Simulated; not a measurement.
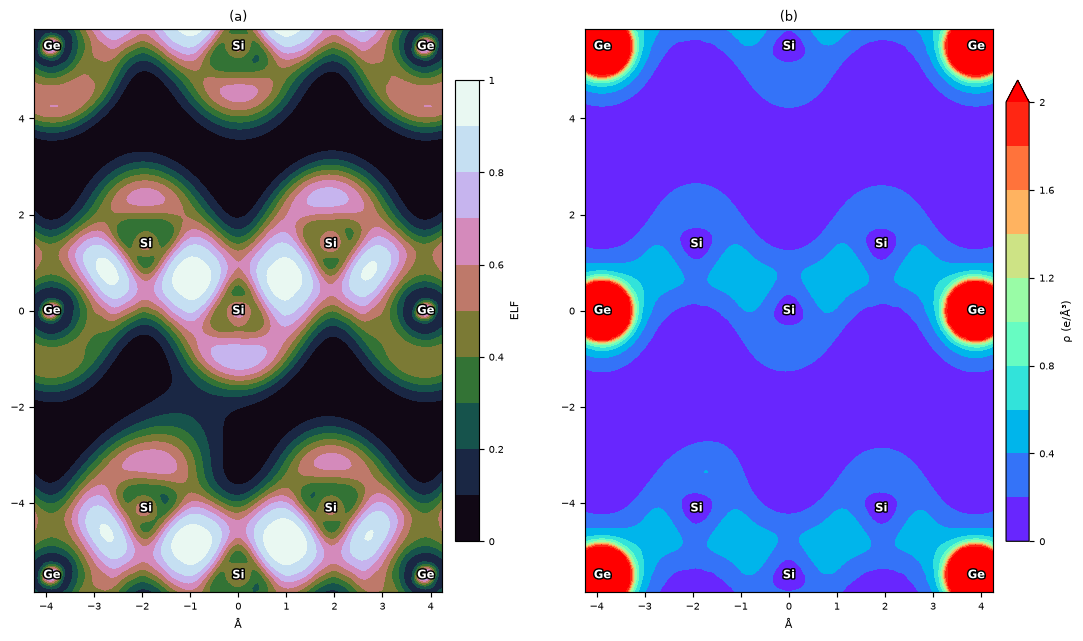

Figure. Si$_{13}$Ge$_{2}$ (cell with a defect). (a) ELF; (b) valence electron density on the (101̄) plane of the calculation cell.

A point of a scan over the structure, not its minimum; changed on purpose from its base cell (Si vacancy; atom 7 moved 0.333 of the way to it and +0.500 A across, host rigid); not relaxed (largest force 1.9 eV/Å); computed pressure about −2 GPa in this cell; PAW files of the earlier set (soft_1).

Method: DFT PBE, scalar-relativistic, plane waves, PAW.

Interpret the plot.

Answer. The plane passes through Si and Ge nuclei. Si–Ge (2.41 Å): ρ is about 0.52 e/Å³ halfway; the ELF peaks at about 0.90 between the atoms. Si–Si (2.37 Å): ρ is about 0.55 e/Å³ halfway; the ELF peaks at about 0.95 between the atoms. Between the atoms the lowest density in this plane is 0.02 e/Å³. The features right at Ge lie inside the PAW spheres, where the map follows smoothed inner orbitals and isn't to be read closely.

Does the calculation make it a metal, or give it a gap?

Answer. It is gapless in this calculation (a metal or semimetal).

Time and hardware: a run of the PBE single point behind this (15 atoms in its input) took 17 s on 4 threads of Arm Neoverse V1, with a peak memory of 0.93 GiB. The command was `dft run input.yaml --threads 4 --pin off --max-ram 8192MiB --backend cpu --events-out ev --progress --plain --runs-dir out`. The machine was shared, and the program was a development build.
